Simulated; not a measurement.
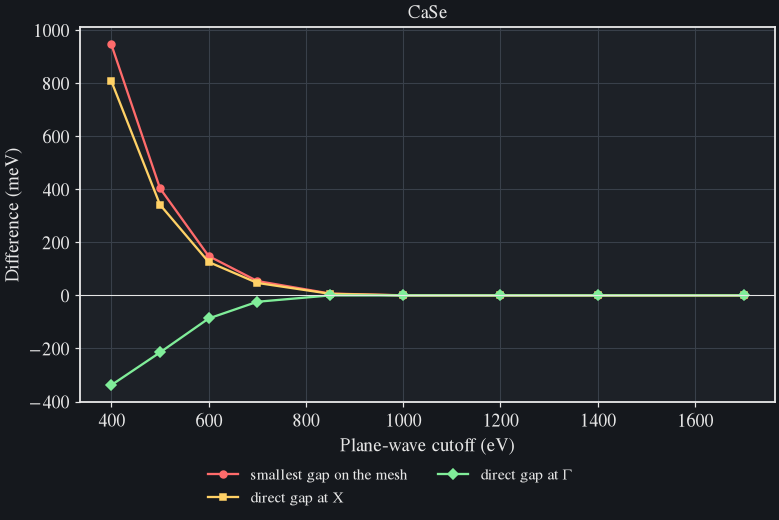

Gaps of CaSe, space group P1 (No. 1), 2 atoms in the cell, atoms moved at random, drawn with an rms of 0.05 Å (a = 4.18 Å, b = 4.18 Å, c = 4.18 Å, α = 60.00°, β = 60.00°, γ = 60.00°) as the plane-wave cutoff is raised, all else fixed. The plot shows differences from the last run. In reduced coordinates of the cell that was run, X is (0.5, 0, 0.5). Method: PBE, PseudoDojo standard (PBE files), no spin polarisation, no spin-orbit coupling, 6×6×6 k mesh, Fermi-Dirac smearing of 0.1 eV.

Which plane-wave cutoff is enough for 10 meV?

Answer. The smallest gap on the mesh starts +946 meV from the last run and stays within 10 meV of it from 850 eV on. The direct gap at X starts +808 meV from the last run and stays within 10 meV of it from 850 eV on. The direct gap at Γ starts −338 meV from the last run and stays within 10 meV of it from 850 eV on.

```csv
plane-wave cutoff,smallest gap on the mesh (eV),direct gap at X (eV),direct gap at Γ (eV)
400 eV,2.998,3.808,3.027
500 eV,2.456,3.342,3.150
600 eV,2.200,3.126,3.278
700 eV,2.106,3.047,3.341
850 eV,2.059,3.006,3.365
1000 eV,2.052,3.000,3.365
1200 eV,2.052,3.000,3.365
1400 eV,2.052,3.000,3.365
1700 eV,2.052,3.000,3.365
```

Spin-orbit coupling is left out, which matters for Se. LDA, GGA and most meta-GGA functionals understate gaps.

Time and hardware: 9 timed runs behind this took 4.7 to 29 s of wall time each (median 13 s), on 2 threads of Arm Neoverse V1. Launch command: `dft run input.yaml --threads 2 --pin off --max-ram 5632MiB --backend cpu --events-out ev --progress --plain --runs-dir out`. The hosts were shared with other jobs. The program was a development build.
